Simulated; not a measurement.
# Where Sb_S puts its levels in the gap of FeAsS (P2_1/c), part 2 of 2

Aim: at which Fermi levels does Sb_S in FeAsS (P2_1/c) change its charge? The model is a cell of 24 host atoms with 1 S taken out and 1 Sb put in.

Place-levels on LDA runs: charge-transition levels and formation energies with image-charge correction and potential alignment at the atomic sites; PAW set soft_1.

So far. Step 3 (Levels against the band edges, LDA, a 2×2×2 shifted …): Under LDA the gap is 0.79 eV, (+1/0) -0.04 (outside the gap), (0/−1) 0.12 eV.

**5. Placing the levels, LDA, cutoff 200**

The energy is taken again at a 2×2×2 shifted mesh, on the same structure.

qm1.s0/input.yaml

```yaml
crystal:
  checkpoint: "../qm1.relax.run"
  host: checkpoint
total_charge: -1
basis:
  ecutwfc: 200
  xc_grid: 2
hamiltonian:
  xc: lda
  pseudopotentials: { kind: paw, paw: { folder: soft_1 }, xc_functional: pbe }
kpoints:
  mp_grid: { grid: [2, 2, 2], shift: [0.5, 0.5, 0.5] }
scf:
  occupations: { method: fermi_dirac, width: 0.01 }
  max_iter: 60
output:
  forces: true
  eigenvalues: true
  charged_corrections:
    epsilon: [[21.97, 0.0, -0.06], [0.0, 24.24, 0.0], [-0.06, 0.0, 22.15]]
    static_epsilon: [[32.93, 0.0, -0.44], [0.0, 35.91, 0.0], [-0.44, 0.0, 34.34]]
    defect_position: [0.518712, 0.804266, 0.347379]
checkpoint:
  write: "../qm1.s0.run"
  compress: false
  write_wavefunctions: false
  write_every: 100000
```

Wall time 11 s (4 threads of Arm Neoverse N1, shared host); peak memory 0.72 GiB; 40 s of CPU time.

levels.s0.yaml

```yaml
host:
  run: host.s0.run
  levels_from: { run: edges.s0.run }
states: [qm1.s0.run, q0_M1.s0.run, qp1.s0.run, qm1_M2.s0.run, qp1_M2.s0.run]
geometry_from:
  qm1.s0.run: qm1.relax.run
  q0_M1.s0.run: q0_M1.relax.run
  qp1.s0.run: qp1.relax.run
  qm1_M2.s0.run: qm1_M2.relax.run
  qp1_M2.s0.run: qp1_M2.relax.run
  host.s0.run: host.relax.run
```

Launch:

```bash
dft place-levels levels.s0.yaml -- --threads 4 --pin off --max-ram 15073MiB
```

Numbers of over 12 decimals in the logs are rounded to 6 here.

Output:

```text
(+1/0) 0.000 eV above the valence edge (-0.148 eV without the band-filling correction), 0.236 eV under the conduction edge
(0/-1) 0.007 eV above the valence edge, 0.229 eV under the conduction edge
  edges by lda of host.levels_from (edges.s0.run), its mesh sampled to repeats of 27.72 Å (the valence edge +0.239 eV and the conduction edge -0.104 eV from those of the host's own run), gap 0.236 eV; the host is sampled to repeats of 15.78 Å
[... the lines on each state left out ...]
```

It took 0.37 s on 4 threads.

Under LDA the gap is 0.24 eV, (+1/0) 0.00 (with band filling), (0/−1) 0.01 eV.

**6. Levels against the band edges, LDA, cutoff 300**

qm1.s1/input.yaml, as its differences from qm1.s0/input.yaml of step 5:

```diff
@@ -5,3 +5,3 @@
 basis:
-  ecutwfc: 200
+  ecutwfc: 300
   xc_grid: 2
@@ -23,3 +23,3 @@
 checkpoint:
-  write: "../qm1.s0.run"
+  write: "../qm1.s1.run"
   compress: false
```

Run time: 18 s. Hardware: 4 threads; peak memory 0.96 GiB.

levels.s1.yaml

```yaml
host:
  run: host.s1.run
  levels_from: { run: edges.s1.run }
states: [qm1.s1.run, q0_M1.s1.run, qp1.s1.run, qm1_M2.s1.run, qp1_M2.s1.run]
geometry_from:
  qm1.s1.run: qm1.relax.run
  q0_M1.s1.run: q0_M1.relax.run
  qp1.s1.run: qp1.relax.run
  qm1_M2.s1.run: qm1_M2.relax.run
  qp1_M2.s1.run: qp1_M2.relax.run
  host.s1.run: host.relax.run
```

Launch:

```bash
dft place-levels levels.s1.yaml -- --threads 4 --pin off --max-ram 15073MiB
```

Output:

```text
(+1/0) 0.042 eV beneath the valence edge, in the valence band
(0/-1) 0.119 eV above the valence edge, 0.658 eV under the conduction edge
[...]
[... the lines on each state left out ...]
```

It took 0.38 s on 4 threads.

Under LDA the gap is 0.78 eV, (+1/0) -0.04 (outside the gap), (0/−1) 0.12 eV; the stage before (LDA) gave a gap of 0.24 eV and levels within 0.11 eV of these.

**7. Placing the levels, LDA, cutoff 520**

qm1.s2/input.yaml, as its differences from qm1.s1/input.yaml of step 6:

```diff
@@ -5,3 +5,3 @@
 basis:
-  ecutwfc: 300
+  ecutwfc: 520
   xc_grid: 2
@@ -23,3 +23,3 @@
 checkpoint:
-  write: "../qm1.s1.run"
+  write: "../qm1.s2.run"
   compress: false
```

Elapsed: 40 s, on 4 threads; peak memory 1.7 GiB; 2.5 min of CPU time.

levels.s2.yaml

```yaml
host:
  run: host.s2.run
  levels_from: { run: edges.s2.run }
states: [qm1.s2.run, q0_M1.s2.run, qp1.s2.run, qm1_M2.s2.run, qp1_M2.s2.run]
geometry_from:
  qm1.s2.run: qm1.relax.run
  q0_M1.s2.run: q0_M1.relax.run
  qp1.s2.run: qp1.relax.run
  qm1_M2.s2.run: qm1_M2.relax.run
  qp1_M2.s2.run: qp1_M2.relax.run
  host.s2.run: host.relax.run
```

Launch:

```bash
dft place-levels levels.s2.yaml -- --threads 4 --pin off --max-ram 15073MiB
```

Output:

```text
(+1/0) 0.037 eV beneath the valence edge, in the valence band
(0/-1) 0.119 eV above the valence edge, 0.666 eV under the conduction edge
[...]
[... the lines on each state left out ...]
```

The job ended after 0.37 s (4 threads).

Under LDA the gap is 0.79 eV, (+1/0) -0.04 (outside the gap), (0/−1) 0.12 eV; the stage before (LDA) gave a gap of 0.78 eV and levels within 0.00 eV of these.

**8. Levels against the band edges, LDA, cutoff 600**

qm1.s3/input.yaml, as its differences from qm1.s2/input.yaml of step 7:

```diff
@@ -5,3 +5,3 @@
 basis:
-  ecutwfc: 520
+  ecutwfc: 600
   xc_grid: 2
@@ -23,3 +23,3 @@
 checkpoint:
-  write: "../qm1.s2.run"
+  write: "../qm1.s3.run"
   compress: false
```

It took 45 s on 4 threads; peak memory 2 GiB; 2.9 min of CPU time.

levels.s3.yaml

```yaml
host:
  run: host.s3.run
  levels_from: { run: edges.s3.run }
states: [qm1.s3.run, q0_M1.s3.run, qp1.s3.run, qm1_M2.s3.run, qp1_M2.s3.run]
geometry_from:
  qm1.s3.run: qm1.relax.run
  q0_M1.s3.run: q0_M1.relax.run
  qp1.s3.run: qp1.relax.run
  qm1_M2.s3.run: qm1_M2.relax.run
  qp1_M2.s3.run: qp1_M2.relax.run
  host.s3.run: host.relax.run
```

Launch:

```bash
dft place-levels levels.s3.yaml -- --threads 4 --pin off --max-ram 15073MiB
```

Output:

```text
(+1/0) 0.037 eV beneath the valence edge, in the valence band
(0/-1) 0.119 eV above the valence edge, 0.666 eV under the conduction edge
[...]
[... the lines on each state left out ...]
```

Wall time 0.38 s (4 threads).

Under LDA the gap is 0.79 eV, (+1/0) -0.04 (outside the gap), (0/−1) 0.12 eV; the stage before (LDA) gave a gap of 0.79 eV and levels within 0.00 eV of these.

**9. place-levels, LDA, cutoff 700**

qm1.s4/input.yaml, as its differences from qm1.s3/input.yaml of step 8:

```diff
@@ -5,3 +5,3 @@
 basis:
-  ecutwfc: 600
+  ecutwfc: 700
   xc_grid: 2
@@ -23,3 +23,3 @@
 checkpoint:
-  write: "../qm1.s3.run"
+  write: "../qm1.s4.run"
   compress: false
```

It took 57 s on 4 threads; peak memory 2.4 GiB.

levels.s4.yaml

```yaml
host:
  run: host.s4.run
  levels_from: { run: edges.s4.run }
states: [qm1.s4.run, q0_M1.s4.run, qp1.s4.run, qm1_M2.s4.run, qp1_M2.s4.run]
geometry_from:
  qm1.s4.run: qm1.relax.run
  q0_M1.s4.run: q0_M1.relax.run
  qp1.s4.run: qp1.relax.run
  qm1_M2.s4.run: qm1_M2.relax.run
  qp1_M2.s4.run: qp1_M2.relax.run
  host.s4.run: host.relax.run
```

Launch:

```bash
dft place-levels levels.s4.yaml -- --threads 4 --pin off --max-ram 15073MiB
```

Output:

```text
(+1/0) 0.037 eV beneath the valence edge, in the valence band
(0/-1) 0.119 eV above the valence edge, 0.666 eV under the conduction edge
[...]
[... the lines on each state left out ...]
```

The job ended after 0.39 s (4 threads).

Under LDA the gap is 0.79 eV, (+1/0) -0.04 (outside the gap), (0/−1) 0.12 eV; the stage before (LDA) gave a gap of 0.79 eV and levels within 0.00 eV of these.

**10. Levels against the band edges, LDA, cutoff 800**

qm1.s5/input.yaml, as its differences from qm1.s4/input.yaml of step 9:

```diff
@@ -5,3 +5,3 @@
 basis:
-  ecutwfc: 700
+  ecutwfc: 800
   xc_grid: 2
@@ -23,3 +23,3 @@
 checkpoint:
-  write: "../qm1.s4.run"
+  write: "../qm1.s5.run"
   compress: false
```

Elapsed: 66 s, on 4 threads; peak memory 2.9 GiB.

levels.s5.yaml

```yaml
host:
  run: host.s5.run
  levels_from: { run: edges.s5.run }
states: [qm1.s5.run, q0_M1.s5.run, qp1.s5.run, qm1_M2.s5.run, qp1_M2.s5.run]
geometry_from:
  qm1.s5.run: qm1.relax.run
  q0_M1.s5.run: q0_M1.relax.run
  qp1.s5.run: qp1.relax.run
  qm1_M2.s5.run: qm1_M2.relax.run
  qp1_M2.s5.run: qp1_M2.relax.run
  host.s5.run: host.relax.run
```

Launch:

```bash
dft place-levels levels.s5.yaml -- --threads 4 --pin off --max-ram 15073MiB
```

Output:

```text
(+1/0) 0.037 eV beneath the valence edge, in the valence band
(0/-1) 0.119 eV above the valence edge, 0.666 eV under the conduction edge
[...]
[... the lines on each state left out ...]
```

Run time: 0.4 s. Hardware: 4 threads.

Under LDA the gap is 0.79 eV, (+1/0) -0.04 (outside the gap), (0/−1) 0.12 eV; the stage before (LDA) gave a gap of 0.79 eV and levels within 0.00 eV of these.

**11. The ladder**

Levels between neighbouring charges, in eV above each run's own valence top:

```csv
,gap (eV),(+1/0),(0/−1),CPU time a state at this stage (restarts are quicker than cold starts)
"LDA, 2×2×2 shifted mesh",0.79,-0.04,0.12,4.6 min
cutoff 200 eV,0.24,0.00,0.01,98 s
cutoff 300 eV,0.78,-0.04,0.12,2.8 min
cutoff 520 eV,0.79,-0.04,0.12,5.6 min
cutoff 600 eV,0.79,-0.04,0.12,6.9 min
cutoff 700 eV,0.79,-0.04,0.12,8.4 min
cutoff 800 eV,0.79,-0.04,0.12,10 min
```

Cost of the single points in the series (mean over the states), on Arm Neoverse N1, shared host:

```csv
setting,threads,wall time,peak memory (GiB),SCF cycles,plane waves
cutoff 200 eV,4,26 s,0.83,14,2079
cutoff 300 eV,4,43 s,1.1,16,3807
cutoff 520 eV,4,88 s,2.0,16,8729
cutoff 600 eV,4,1.8 min,2.4,16,10897
cutoff 700 eV,4,2.2 min,2.9,16,13645
cutoff 800 eV,4,2.7 min,3.3,15,16743
```

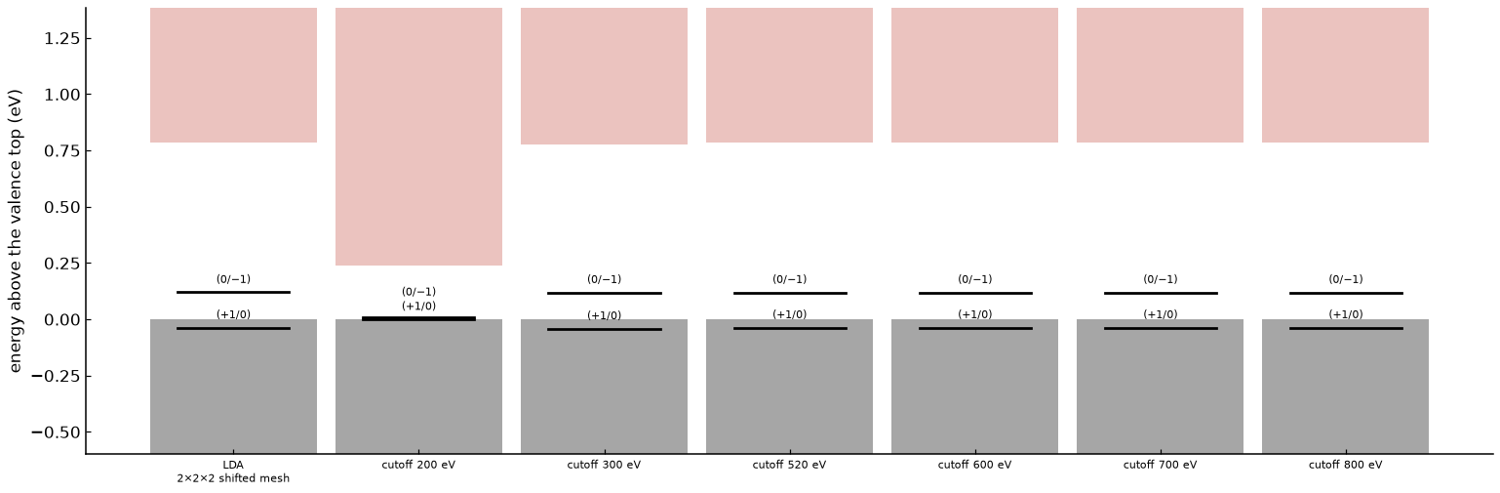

Levels between stable charges at each rung, each against its own band edges (shaded).

**12. Outcome**

```
gap of the host                                                             : 0.79 eV (LDA)
level (plus 1/0)                                                            : 0.04 eV below the valence top
level (0/minus 1)                                                           : 0.12 eV above the valence top
lowest of the charges placed, just above the valence top (0.02 eV)          : 0
lowest of the charges placed, just below the conduction bottom (0.02 eV)    : −1
lowest formation energy at mid-gap of the charges run, elemental references : 2.57 eV
```

**Reading.** Of the charges placed (−1, 0 and +1), the lowest changes at 0.12 eV (0/−1) above the valence top, in a gap of 0.79 eV. (0/−1) lies nearer to a band edge than the share of the finite-size correction in it (0.59 eV), and that correction holds for a localised charge alone. (+1/0) and (0/−1) lie 0.04 and 0.12 eV from a band edge, less than the doubt on such levels. Charges below −1 were not placed, so these runs say nothing of levels that involve them. States placed: +1 at 2 μB and 0 μB; 0 at 1 μB; −1 at 0 μB and 2 μB. Other spin states or structures, where not listed, weren't placed. Against the last setting (cutoff 800 eV) the levels differ by up to 0.11 eV at cutoff 200 eV, 0.01 eV at cutoff 300 eV, 0.00 eV at cutoff 520 eV, 0.00 eV at cutoff 600 eV, 0.00 eV at cutoff 700 eV; coarse members of the series are not the defect's levels. Sb is taken at its element; compounds, which aren't counted here, bound the chemical potentials and would shift these formation energies. Going from one point at (¼, ¼, ¼) to a 2×2×2 shifted mesh moves the levels that carry no band-filling term by up to 0.05 eV and formation energies against the elements by up to 0.03 eV. The program doubts the alignment of potentials for at least one state, a sign that the cell is small. What this leaves open: the images are only 6.3 Å apart; LDA makes the gap too small and tends to spread out bound carriers; spin–orbit coupling, which can matter with heavy atoms, is left out; force components of up to 0.79 eV/Å remain in a run at the final settings.

[Logs are printed without paths, hosts, clocks, repeated set-up lines and the standing remarks that a program may print on its own settings, such as how far it seeks lower states.]

[Hosts, paths, dates, database ids (printed as entryN), source tags and the programs' standing remarks are cut or masked in the printed files.]

[Where a table of states has a column of steps, it counts the stored structures, which are thinned; the runs took as many ionic steps or more.]

[A defect's name tells the site on which it was built; relaxed atoms can leave that site.]

[For some hosts the program warned that the k-mesh of the response run may be too coarse for force constants and the static dielectric constant; such warnings are not shown here.]
